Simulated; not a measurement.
# PbI₂ seen along its three axes

PbI₂, hexagonal, space group P6₃mc (No. 186), with a = 4.537 Å and c = 14.213 Å. The picture shows the structure after relaxing cell and atoms with PBEsol.

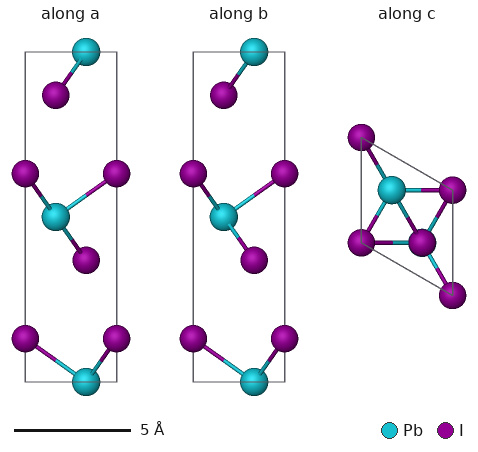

Down c the outline of the cell is a rhombus with angles of 60° and 120°, 4.54 Å on a side. The other two views show the cell's height c = 14.21 Å.

Atoms that lie behind one another merge in such a view: the 13 balls drawn show at 9 places down a, 9 places down b and 6 places down c.

This is not the usual form of PbI₂, which has the space group P3̄m1.

Run time: 1.9 min on 1 thread of Arm Neoverse V1, shared host (cell relaxation, PBEsol, PbI2, 6 atoms, k-mesh 7×7×2, cutoff 420 eV).
